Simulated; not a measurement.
# LaTa₃O₉: crystal structure

LaTa₃O₉ (space group C2/m, No. 12), a = 16.627 Å, b = 5.534 Å, c = 9.666 Å and β = 125.0°. Cell and atoms were relaxed with PBEsol.

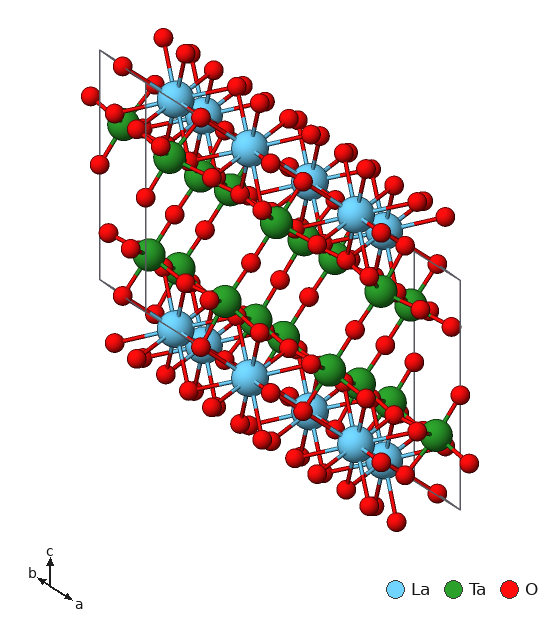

Atoms beyond the cell are drawn where they complete the neighbours of those inside.

Each La has twelve O neighbours, nine at 2.60–2.65 Å and three at 2.77–2.80 Å, at the corners of a distorted cuboctahedron. Of the 12 Ta atoms in the cell, 8 have six O neighbours, 1.91–2.06 Å away, at the corners of a distorted octahedron. The other 4 have six O neighbours, 1.89–2.10 Å away. The LaO₁₂ cuboctahedra share faces and corners with one another. The bonds link all atoms into one three-dimensional net.

With 4 formula units in a cell of 728.2 Å³ the density is 7.53 g/cm³. The structure is taken as given: this run doesn't tell whether it is the form that the compound takes at room conditions.

Run time: 1.9 min on 4 threads of Intel Xeon 6975P-C (Granite Rapids), shared host (cell relaxation, PBEsol, LaTa3O9, 26 atoms, k-mesh 5×5×4, cutoff 420 eV).
